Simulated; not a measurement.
# WSe2: H on a Se site, part 2 of 3

What does H on a Se site do to the electrons of WSe2? The defect is relaxed in a supercell and its densities are compared with the perfect crystal's.

DFT PBE, scalar-relativistic, plane waves, PAW. Earlier steps stand in the parts before.

## (4) The neutral defect

Input file input.yaml:

```yaml
crystal:
  lattice:
    - [9.87, 0.0, 0.0]
    - [-4.935, 8.547671, 0.0]
    - [0.0, 0.0, 12.97]
  atoms:
    - { symbol: W, position: [0.1109339562, 0.2220070413, 0.249198126] }
    - { symbol: W, position: [0.1108735027, 0.5551723766, 0.2498340685] }
    - { symbol: W, position: [0.11078119, 0.8887172909, 0.2497568462] }
    - { symbol: W, position: [0.4441887003, 0.2220552097, 0.2498567056] }
    - { symbol: W, position: [0.4441547695, 0.5551790237, 0.2498597786] }
    - { symbol: W, position: [0.4444064397, 0.8889027617, 0.2500147916] }
    - { symbol: W, position: [0.7777353227, 0.2220793573, 0.2498355865] }
    - { symbol: W, position: [0.7775953356, 0.5553166316, 0.249787456] }
    - { symbol: W, position: [0.7777985583, 0.8887064988, 0.2497606406] }
    - { symbol: W, position: [0.2103919305, 0.1099029405, 0.7498974164], spin: 0.07 }
    - { symbol: W, position: [0.2206192001, 0.4424101058, 0.7530406581], spin: 0.22 }
    - { symbol: W, position: [0.2217002069, 0.7783500538, 0.7459671815] }
    - { symbol: W, position: [0.5557982307, 0.1115689945, 0.7456637051] }
    - { symbol: W, position: [0.5516865669, 0.4436551073, 0.747709442] }
    - { symbol: W, position: [0.55665508, 0.7784424234, 0.7458684351] }
    - { symbol: W, position: [0.9005583092, 0.1109370532, 0.7494485782], spin: 0.06 }
    - { symbol: W, position: [0.8919967167, 0.4439259054, 0.7478039037] }
    - { symbol: W, position: [0.8900156972, 0.7797813869, 0.7482459849] }
    - { symbol: H, position: [0.1134203506, 0.226538355, 0.680020555], spin: 0.2 }
    - { symbol: Se, position: [0.1125335562, 0.5505038083, 0.6185320791] }
    - { symbol: Se, position: [0.1086899283, 0.892602303, 0.6173270868] }
    - { symbol: Se, position: [0.4348208056, 0.2205975822, 0.6194692019] }
    - { symbol: Se, position: [0.4373533478, 0.5502912863, 0.6186787692] }
    - { symbol: Se, position: [0.4447940814, 0.8895891264, 0.6164828512] }
    - { symbol: Se, position: [0.7858518715, 0.221014169, 0.619426347] }
    - { symbol: Se, position: [0.7770704601, 0.5543331085, 0.6196299137] }
    - { symbol: Se, position: [0.7841765269, 0.8928136641, 0.6173862565] }
    - { symbol: Se, position: [0.2222316027, 0.1107464031, 0.1200446406] }
    - { symbol: Se, position: [0.2222325644, 0.4445883704, 0.120066831] }
    - { symbol: Se, position: [0.2222315708, 0.777668294, 0.1203315422] }
    - { symbol: Se, position: [0.5554230129, 0.1109852939, 0.1202374603] }
    - { symbol: Se, position: [0.5553490795, 0.4441586888, 0.1201440685] }
    - { symbol: Se, position: [0.5553210466, 0.7776426982, 0.1203290887] }
    - { symbol: Se, position: [0.8883795575, 0.110740774, 0.1200416842] }
    - { symbol: Se, position: [0.8886437552, 0.4441625566, 0.1201163665] }
    - { symbol: Se, position: [0.8886018062, 0.7773619096, 0.1200310526] }
    - { symbol: Se, position: [0.1123898856, 0.2244657117, 0.8853926285] }
    - { symbol: Se, position: [0.1125240223, 0.558707561, 0.8785834947] }
    - { symbol: Se, position: [0.1130800899, 0.8904200285, 0.8777658039] }
    - { symbol: Se, position: [0.4409586275, 0.2194929624, 0.8757027529] }
    - { symbol: Se, position: [0.4459682555, 0.5586349492, 0.8783136027] }
    - { symbol: Se, position: [0.4452914917, 0.890332813, 0.8746790615] }
    - { symbol: Se, position: [0.7787993633, 0.2193866176, 0.875545532] }
    - { symbol: Se, position: [0.7767289734, 0.5537884741, 0.8761583716] }
    - { symbol: Se, position: [0.7776824059, 0.8910057641, 0.8773751773] }
    - { symbol: Se, position: [0.2215656622, 0.1112567093, 0.3793113008] }
    - { symbol: Se, position: [0.2216185647, 0.4434100736, 0.3793751675] }
    - { symbol: Se, position: [0.2218594972, 0.7775418682, 0.3793884214] }
    - { symbol: Se, position: [0.5555835977, 0.1112646962, 0.3795341709] }
    - { symbol: Se, position: [0.5552909939, 0.4441846728, 0.3794420371] }
    - { symbol: Se, position: [0.5555766602, 0.7775495354, 0.3794131582] }
    - { symbol: Se, position: [0.8895504253, 0.111271834, 0.3792967796] }
    - { symbol: Se, position: [0.8887616671, 0.444189243, 0.3794219351] }
    - { symbol: Se, position: [0.8887077737, 0.7775404284, 0.3792730451] }
magnetization:
  spin_polarized: true
basis:
  ecutwfc: 420
  fft_grid_basis: typed
kpoints:
  mp_grid: { grid: [3, 3, 1] }
hamiltonian:
  xc: pbe
  pseudopotentials: { kind: paw }
scf:
  occupations: { method: gaussian, width: 0.05 }
output:
  forces: true
  stress: false
  eigenvalues: true
  bader: true
  write_density: true
  volumetric_format: npy
  populations: true
```

Started as:

```
$ dft run input.yaml --threads 8 --pin off --max-ram 16384MiB --backend cpu --events-out ev --progress --plain --runs-dir out
```

Standard output:

```text
Warning: RAYON_NUM_THREADS=8 ignored (pool sized by the plan → 8); use --threads N
Engine: dft, aarch64-unknown-linux-gnu
Pseudopotentials: kind: paw
Pseudopotential: W, paw, valence charge 14, recommended cutoff 420 eV (normal), W.paw
Pseudopotential: H, paw, valence charge 1, recommended cutoff 420 eV (normal), H.paw
Pseudopotential: Se, paw, valence charge 16, recommended cutoff 420 eV (normal), Se.paw
Functional definition: PBE
  parameter kappa = 0.804
  parameter beta = 0.06672455060314922
  exchange = pbe_x(kappa = kappa, mu = beta*pi^2/3)
  correlation = pbe_c(beta = beta)
Crystal: 54 atoms, lattice volume = 1094.221 Å³
Basis set: ecut = 420 eV, 21415 PW (Γ), exchange–correlation on 144×144×180 points (8 copies of the dense FFT grid, shifted against one another)
Bands: 489, of which v1, the nominal top of the filled ones, is band 407 counted from 1 (406 counted from 0)
Symmetry: 1 space group operations
Space group: P1 (ITA 1), of the structure as read, at distance tolerance 1.0e-4 Å
Magnetic group: BNS 1.1 (UNI 1), of the structure as read, at distance tolerance 1.0e-4 Å
k-points: 5 of 9 (time reversal used)
Non-local potential: W, projectors of the file, l = 0: 3, l = 1: 2, l = 2: 2, l = 3: 1
Non-local potential: H, projectors of the file, l = 0: 2, l = 1: 1
Non-local potential: Se, projectors of the file, l = 0: 2, l = 1: 2, l = 2: 3, l = 3: 1
PAW form: soft (Blöchl's): semilocal exchange-correlation on the pseudo side does not see the compensation charge
PAW one-centre angular grid: W, 590 points (default); XC on 64 Gauss nodes
PAW one-centre angular grid: H, 110 points (default); XC on 64 Gauss nodes
PAW one-centre angular grid: Se, 590 points (default); XC on 64 Gauss nodes
Starting moments: Σ|m| = 0.55 μB on 4 of 54 sites
Initial wavefunctions: pseudopotential atomic-orbital guess
Functional: x = pbe(κ = 0.804, μ = 0.2195149727645171), c = pbe(β = 0.06672455060314922)
iter 1 solved again at ethr=2.10e-3 eV; its pass at ethr=3.10e-3 eV (dr2=1.71e1 eV) is discarded
SCF iter   1: F=—  HF=-378391.455048 eV  |F-HF|=—  |Δ(HF+E_count)|=         —  Δρ=1.75e-2 (↑1.69e-2 ↓1.75e-2)  dr2=1.71e1  dr2_m=3.62e-2  M=0.902 μB ∫|m|=0.945 μB  β_m=0.30  ethr=2.10e-3  ⟨swp⟩=1.5  Hψ=22809  notcnv=0
Mixer restart at iter 1: flushing history
preconditioner: auto → Resta (q_TF=auto, 2.597 Å⁻¹)  ε∞=6.2  [insulator: Δε(μ)=0.086 eV  Ē_g=8.794 eV  σ=0.050 eV  W_gap=0.76  n_scr=316 (ndim 8)  ℏωp=20.0 eV  f_vac=0.029  D(μ)=5.13/eV (n_scr^D=20)  ε∞_Penn≈6.2]
spin=Collinear: Resta preconditioning applied to the charge; magnetization (m = ρ↑ − ρ↓) channel mixes plain (no charge-response kernel on spin).
[... 12 lines left out ...]
SCF iter  14: F=—  HF=-378386.978310 eV  |F-HF|=—  |Δ(HF+E_count)|=   5.09e-7  Δρ=1.67e-6 (↑1.67e-6 ↓1.67e-6)  dr2=3.74e-7  dr2_m=4.83e-11  M=1.000 μB ∫|m|=1.167 μB  β_m=0.85  ethr=5.76e-11  ⟨swp⟩=2.2  Hψ=9080  notcnv=0  defer=742
SCF iter  15: F=—  HF=-378386.978310 eV  |F-HF|=—  |Δ(HF+E_count)|=   1.19e-7  Δρ=9.77e-7 (↑9.77e-7 ↓9.73e-7)  dr2=1.36e-7  dr2_m=1.21e-11  M=1.000 μB ∫|m|=1.167 μB  β_m=0.79  ethr=4.61e-11  ⟨swp⟩=2.0  Hψ=6135  notcnv=0  defer=742
SCF iter  16: F=-378386.978310 eV  HF=-378386.978310 eV  |F-HF|=2.77e-8  |Δ(HF+E_count)|=   2.92e-8  Δρ=4.99e-7 (↑4.98e-7 ↓4.99e-7)  dr2=3.69e-8  dr2_m=6.53e-12  M=1.000 μB ∫|m|=1.167 μB  ethr=1.23e-11  ⟨swp⟩=8.8  Hψ=20108  notcnv=0
SCF 1 converged in 16 iterations: F = -378386.978310 eV  dr2 = 3.69e-8
SCF converged after 16 iterations
Magnetization: 0.9999 μB (406.9999 up, 406.0001 down)
Absolute magnetization: 1.1685 μB (∫|ρ↑−ρ↓|, with the PAW one-centre terms)
Spin contamination: 0.0055 ħ² per cell (⟨S²⟩ above its minimum at these occupations)
Per-site moments (μB) at R_I (Å): [(0.0038674882178374695, 1.045569051435362), (0.0011196120391964574, 1.0459446839686757), (0.0014848218391733997, 1.045589228918376), (0.0007401074691207999, 1.0459822145378601), (0.0010532338116411761, 1.045974268689248), (0.0009164168825135735, 1.0463353097172015), (0.0007630309714128793, 1.0459341309460064), (0.0012646847150344892, 1.0458777370288028), (0.001455865235778943, 1.045580687008094), (0.07470345621793222, 0.8417933389221853), (0.2191334476526439, 0.8555533949025351), (0.00273009476661768, 1.0467673038178387), (0.0050516650165757186, 1.0416027125987388), (0.0024674294163862143, 1.0410705872975787), (0.0026384124428766704, 1.0462200697178692), (0.05878554161461289, 0.8382530911239294), (0.004836141694220323, 1.040777094724933), (0.021317326517907926, 1.0417719571854016), (0.02264124057027221, 0.8382530911239294), (0.0032818478079452095, 1.040777094724933), (0.004065390662737295, 1.0417719571854016), (0.010031878535976237, 1.0439160155338343), (0.0036439822861918715, 1.0410705872975787), (0.00014618816614295324, 1.0441536820696709), (0.010232828922958084, 1.0440097732703806), (-0.0012371022024391483, 1.0493551432607011), (0.0046404376930563535, 1.042080350603792), (0.000209242416861558, 1.0455865078250566), (0.00033079605258494823, 1.045569051435362), (0.0002186020237019127, 1.0463927300900744), (0.00023358612721364623, 1.046510399114435), (0.0005083480387576253, 1.0463652984896183), (0.00021197095906138618, 1.0463569738067346), (0.00020304760417972918, 1.0455866759358987), (0.00048212270046787855, 1.0463351910704093), (6.772010357889631e-5, 1.0463669674113432), (-0.005322877012125135, 1.0429818888570423), (0.0035208604891362773, 1.0379785732633655), (-0.000399360329502739, 1.0341455509167716), (0.018854232975935692, 1.0457768960732745), (0.00478495502747714, 1.03958625767189), (-0.0002925755427359217, 1.0416027125987388), (0.019294030997490372, 1.0458942099218769), (-0.0008362126328425556, 1.0496656053165399), (0.0011504411615422786, 1.0356324304855387), (0.0005781395317586978, 1.0458878673698213), (0.000194732101262105, 1.046170546829018), (0.00040049018099168007, 1.0463353097172015), (0.0002412683700798753, 1.0463623922275787), (0.0003307127030030509, 1.045974268689248), (0.00036905861224281717, 1.0463607475267118), (0.0006288098468962843, 1.045840075749786), (0.00036829985538978997, 1.0459341309460064), (0.0006769914760820365, 1.045580687008094)]
Free energy (F): -378386.978310 eV
Harris-Foulkes:  -378386.978310 eV  (|F-HF|=2.77e-8)
Internal energy: -378386.978290 eV  (E = F + TS)
E sigma→0 (E₀):  -378386.978300 eV
Entropy (-TS):   -0.000020 eV (-0.000 meV/atom)
Fermi energy:    13.238736 eV
--- Per-component energies (eV) ---
  E_band       = -15031.548520
  E_kinetic    = 12297.643748
  E_local      = -102268.655971  (includes V_loc(G=0)·N_el)
  E_nonlocal   = -20820.115583
  E_hartree    = 49066.170421
  E_xc         = -8477.646559
  E_vxc        = -7769.398525  (∫ρ·V_xc dr)
  E_paw        = -221029.399172  (= ΣΔE_a)
  E_vpaw       = 5396.660412  (= ΣTr[D̂ρ^β])
  E_aug_tail   = -0.022807  (compensation charges beyond the density's cutoff)
  E_ewald      = -87154.952368
  E_smearing   = -0.000020  (= −TS)
  E_closure    = -0.000000  (closes the sum)
  Σ components = -378386.978310   (vs F -378386.978310, Δ=0.00e0)
--- Forces (eV/Å), atoms counted from 1 ---
  atom   1  W      0.00037373    -0.00101699    -0.00044761
  atom   2  W     -0.00051676     0.00133742    -0.00066113
  atom   3  W      0.00029075    -0.00056946    -0.00068903
  atom   4  W      0.00106837     0.00003527    -0.00097865
  atom   5  W      0.00045028     0.00131606    -0.00134643
  atom   6  W      0.00006376     0.00016673    -0.00157428
  atom   7  W     -0.00009414    -0.00090957    -0.00012590
  atom   8  W     -0.00079428    -0.00057602    -0.00063034
  atom   9  W     -0.00051657     0.00068603    -0.00049719
  atom  10  W     -0.01888911     0.03236083    -0.01198612
  atom  11  W      0.00552647    -0.04138808    -0.01315457
  atom  12  W      0.00056234     0.00407260     0.00071239
  atom  13  W      0.00407082     0.00251790     0.00070555
  atom  14  W      0.00473306     0.00193699     0.00251535
  atom  15  W      0.00327431     0.00392354     0.00285989
  atom  16  W      0.00828480     0.02515151     0.00548870
  atom  17  W     -0.00812834    -0.00213872     0.00205130
  atom  18  W     -0.00347282    -0.00568769     0.00281946
  atom  19  H     -0.00007755    -0.00451401     0.01357504
  atom  20  Se    -0.00027203    -0.00054709    -0.00032772
  atom  21  Se     0.00694452     0.00088586     0.00211648
  atom  22  Se     0.00115705     0.00025500     0.00215821
  atom  23  Se     0.00188670     0.00035806     0.00170084
  atom  24  Se    -0.00172670    -0.00031725     0.00806590
  atom  25  Se    -0.00042136     0.00023964    -0.00442206
  atom  26  Se     0.00091815    -0.00108895     0.00164850
  atom  27  Se    -0.00632366     0.00073789    -0.00287898
  atom  28  Se    -0.00043461     0.00048995    -0.00163156
  atom  29  Se     0.00011397    -0.00145590    -0.00240770
  atom  30  Se    -0.00123884    -0.00074822    -0.00273831
  atom  31  Se    -0.00006900     0.00123999    -0.00294062
  atom  32  Se     0.00098589    -0.00007481    -0.00275561
  atom  33  Se     0.00080937    -0.00050777    -0.00324348
  atom  34  Se     0.00036459     0.00032576    -0.00151264
  atom  35  Se    -0.00011648     0.00022844    -0.00235127
  atom  36  Se     0.00063651     0.00011683    -0.00232975
  atom  37  Se     0.00039346    -0.00234477    -0.01844258
  atom  38  Se    -0.00414693     0.00633305     0.00264134
  atom  39  Se     0.00656999    -0.01309084     0.00409529
  atom  40  Se     0.00899339    -0.00027887     0.00387572
  atom  41  Se     0.00441953     0.00514044     0.00668630
  atom  42  Se    -0.00340095     0.00075338     0.00576233
  atom  43  Se    -0.01022954     0.00391878     0.00195415
  atom  44  Se    -0.00010026    -0.00009733     0.00903193
  atom  45  Se    -0.00164126    -0.01757848     0.00659983
  atom  46  Se    -0.00020306     0.00026045    -0.00007763
  atom  47  Se     0.00041115    -0.00064126    -0.00064146
  atom  48  Se    -0.00060484    -0.00009377    -0.00151560
  atom  49  Se    -0.00052345     0.00060572    -0.00116299
  atom  50  Se     0.00076297     0.00028850    -0.00054082
  atom  51  Se     0.00008601    -0.00036679    -0.00166024
  atom  52  Se     0.00023305    -0.00009212     0.00036967
  atom  53  Se    -0.00065384     0.00052981    -0.00021607
  atom  54  Se     0.00021115    -0.00009109    -0.00151999
  max |Σ_I F_I| component: 2.58e-5 eV/Å
--- Band table (eV; the first three rows and the last of 10) ---
[... 4 lines left out ...]
--- Löwdin populations: 54 sites ---
  site symbol       q [e]    m [muB]
     0      W     13.6138     0.0057
     1      W     13.6133     0.0016
     2      W     13.6138     0.0022
     3      W     13.6131     0.0010
     4      W     13.6132     0.0015
     5      W     13.6136     0.0015
     6      W     13.6132     0.0011
     7      W     13.6145     0.0019
     8      W     13.6138     0.0021
     9      W     13.5859     0.1643
    10      W     13.6094     0.4622
    11      W     13.6208     0.0037
    12      W     13.6104     0.0077
    13      W     13.6049     0.0003
    14      W     13.6198     0.0036
    15      W     13.5832     0.1312
    16      W     13.6058     0.0036
    17      W     13.6183     0.0271
    18      H      1.1804    -0.0081
    19     Se     16.1007     0.0080
    20     Se     16.0985     0.0103
    21     Se     16.1134     0.0161
    22     Se     16.1021     0.0083
    23     Se     16.0873    -0.0001
    24     Se     16.1132     0.0164
    25     Se     16.0956    -0.0023
    26     Se     16.0995     0.0109
    27     Se     16.0922     0.0003
    28     Se     16.0924     0.0001
    29     Se     16.0940     0.0006
    30     Se     16.0919     0.0003
    31     Se     16.0914     0.0008
    32     Se     16.0938     0.0006
    33     Se     16.0921     0.0004
    34     Se     16.0917     0.0007
    35     Se     16.0942     0.0001
    36     Se     16.0896    -0.0083
    37     Se     16.0781     0.0079
    38     Se     16.0568    -0.0011
    39     Se     16.0936     0.0356
    40     Se     16.0810     0.0103
    41     Se     16.0844    -0.0009
    42     Se     16.0922     0.0361
    43     Se     16.1072    -0.0014
    44     Se     16.0581     0.0016
    45     Se     16.0916     0.0009
    46     Se     16.0907     0.0003
    47     Se     16.0914     0.0005
    48     Se     16.0908     0.0003
    49     Se     16.0885     0.0007
    50     Se     16.0914     0.0005
    51     Se     16.0917     0.0009
    52     Se     16.0883     0.0007
    53     Se     16.0869     0.0006
  spilling = 0.004480 (of n_electrons = 813.000000)
--- Bader charges: 54 sites ---
  site symbol  charge [e]  shift [e]    m [muB]
     0      W      1.0814     0.0024     0.0050
     1      W      1.0804     0.0024     0.0015
     2      W      1.0803     0.0024     0.0020
     3      W      1.0806     0.0024     0.0010
     4      W      1.0805     0.0024     0.0014
     5      W      1.0808     0.0024     0.0012
     6      W      1.0806     0.0024     0.0010
     7      W      1.0795     0.0024     0.0017
     8      W      1.0803     0.0024     0.0019
     9      W      1.0471     0.0021     0.1510
    10      W      1.0282     0.0021     0.4187
    11      W      1.0625     0.0022     0.0029
    12      W      1.0859     0.0022     0.0068
    13      W      1.0974     0.0023     0.0045
    14      W      1.0649     0.0022     0.0029
    15      W      1.0502     0.0021     0.1212
    16      W      1.0957     0.0023     0.0077
    17      W      1.0710     0.0023     0.0290
    18      H     -0.4118     0.0004     0.0319
    19     Se     -0.5539     0.0011     0.0174
    20     Se     -0.5485     0.0012     0.0142
    21     Se     -0.5624     0.0011     0.0153
    22     Se     -0.5553     0.0011     0.0172
    23     Se     -0.5426     0.0012     0.0010
    24     Se     -0.5619     0.0011     0.0152
    25     Se     -0.5430     0.0011    -0.0007
    26     Se     -0.5494     0.0012     0.0138
    27     Se     -0.5417     0.0012     0.0006
    28     Se     -0.5420     0.0012     0.0011
    29     Se     -0.5425     0.0012     0.0008
    30     Se     -0.5405     0.0012     0.0006
    31     Se     -0.5400     0.0012     0.0010
    32     Se     -0.5423     0.0012     0.0007
    33     Se     -0.5416     0.0012     0.0006
    34     Se     -0.5402     0.0012     0.0009
    35     Se     -0.5424     0.0012     0.0004
    36     Se     -0.5258     0.0012    -0.0052
    37     Se     -0.5285     0.0012     0.0141
    38     Se     -0.5165     0.0012     0.0027
    39     Se     -0.5326     0.0011     0.0301
    40     Se     -0.5300     0.0012     0.0158
    41     Se     -0.5339     0.0012     0.0020
    42     Se     -0.5316     0.0011     0.0302
    43     Se     -0.5536     0.0011     0.0021
    44     Se     -0.5170     0.0012     0.0043
    45     Se     -0.5404     0.0012     0.0012
    46     Se     -0.5395     0.0012     0.0013
    47     Se     -0.5405     0.0012     0.0014
    48     Se     -0.5399     0.0012     0.0007
    49     Se     -0.5384     0.0012     0.0009
    50     Se     -0.5405     0.0012     0.0013
    51     Se     -0.5405     0.0012     0.0012
    52     Se     -0.5383     0.0012     0.0009
    53     Se     -0.5380     0.0012     0.0014
  estimated error of the sums over rays = 9.1e-4 e
```

It took 13 min on 8 threads of Arm Neoverse N1, shared host; peak memory 10 GiB.

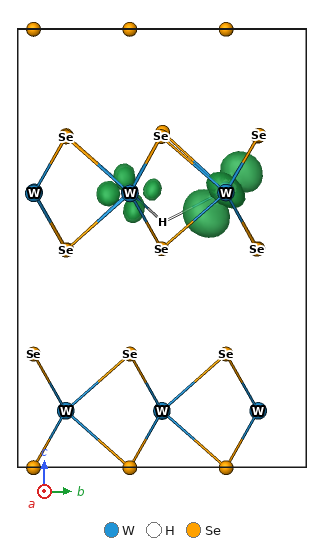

Spin density (up less down): green surfaces at +0.04 (nothing reaches −0.04) e/Å³, in the supercell (defect at the centre) seen along the a axis.

**How large is the moment, and where does it sit?**

The supercell carries 1.0 μB.
The unpaired spin is localised: about 65 % lies on the atoms within 3.2 Å of the site, which are under 10 % of all atoms; mostly on one W atom 2.5 Å from the site (35 %), two W atoms 2.5 Å from the site (25 % together) and the H atom at the site (under 10 %).

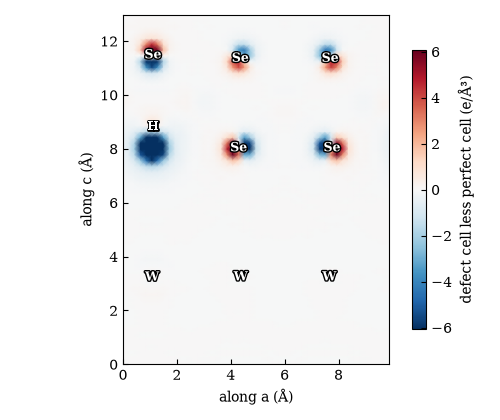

Density of the defect cell less that of the perfect one in a lattice plane of the grid's cell (edges 9.87 and 12.97 Å, at 0.219 of the third edge), which holds W and H and Se; moved atoms show as pairs of gain and loss.

(Continued in part 3 of 3.)
